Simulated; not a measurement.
# ScIn3: the cost of one run

All numbers are computed with an electronic-structure code through its Python package. Level of theory: DFT LDA, plane waves, PAW.

## 1. The system

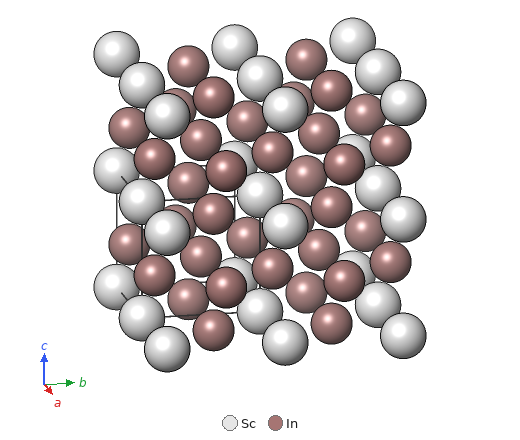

The starting structure, viewed slightly off an axis; scandium white, indium brown. 2×2×2 cells are drawn. Atoms on cell faces are repeated.

The script holds or builds the structure itself.

## 2. The code

Contents of scin3.py:

```python
'''Bulk modulus of ScIn3 from an E(V) curve.'''

import warnings

import dft as az
from ase.eos import EquationOfState
from ase.units import GPa
import numpy as np

VECTORS = np.array([
    [4.46, 0.0, 0.0],
    [0.0, 4.46, 0.0],
    [0.0, 0.0, 4.46],
])
SITES = [
    ('Sc', [0.0, 0.0, 0.0]),
    ('In', [0.0, 0.5, 0.5]),
    ('In', [0.5, 0.0, 0.5]),
    ('In', [0.5, 0.5, 0.0]),
]


def build(cell):
    crystal = az.Crystal(lattice=az.Lattice.of(cell))
    for symbol, position in SITES:
        crystal = crystal.atom(symbol, position)
    return crystal


def main() -> None:
    warnings.simplefilter('ignore', az.DeckWarning)

    # scale the volume, keep shape and fractions
    volumes, energies = [], []
    for scale in np.linspace(0.88, 1.12, 7):
        cell = VECTORS * scale ** (1 / 3)
        calculation = (
            build(cell).calculation()
            .functional('LDA')
            .occupations('cold', width=0.05)
            .scf(tolerance=1e-07)
            .basis(500)
            .kpoints(5, 5, 5)
        )
        data = calculation.run(threads=1, pin='off').report
        volumes.append(abs(np.linalg.det(cell)) / len(SITES))
        energies.append(data['free_energy_ev'] / len(SITES))
        print(f'V = {volumes[-1]:8.4f} A^3/atom  F = {energies[-1]:.5f} eV/atom')

    eos = EquationOfState(volumes, energies, eos='murnaghan')
    v0, e0, bulk = eos.fit()
    print(f'V0 = {v0:.4f} A^3/atom, E0 = {e0:.5f} eV/atom, B = {bulk / GPa:.1f} GPa')
    eos.plot('eos.png')


if __name__ == '__main__':
    main()
```

## 3. The run

Started as:

```sh
$ python scin3.py
```

Q: Estimate wall time and peak memory on 1 thread of Arm Neoverse V2, shared host.

About 12 s, with a peak of 0.43 GiB.
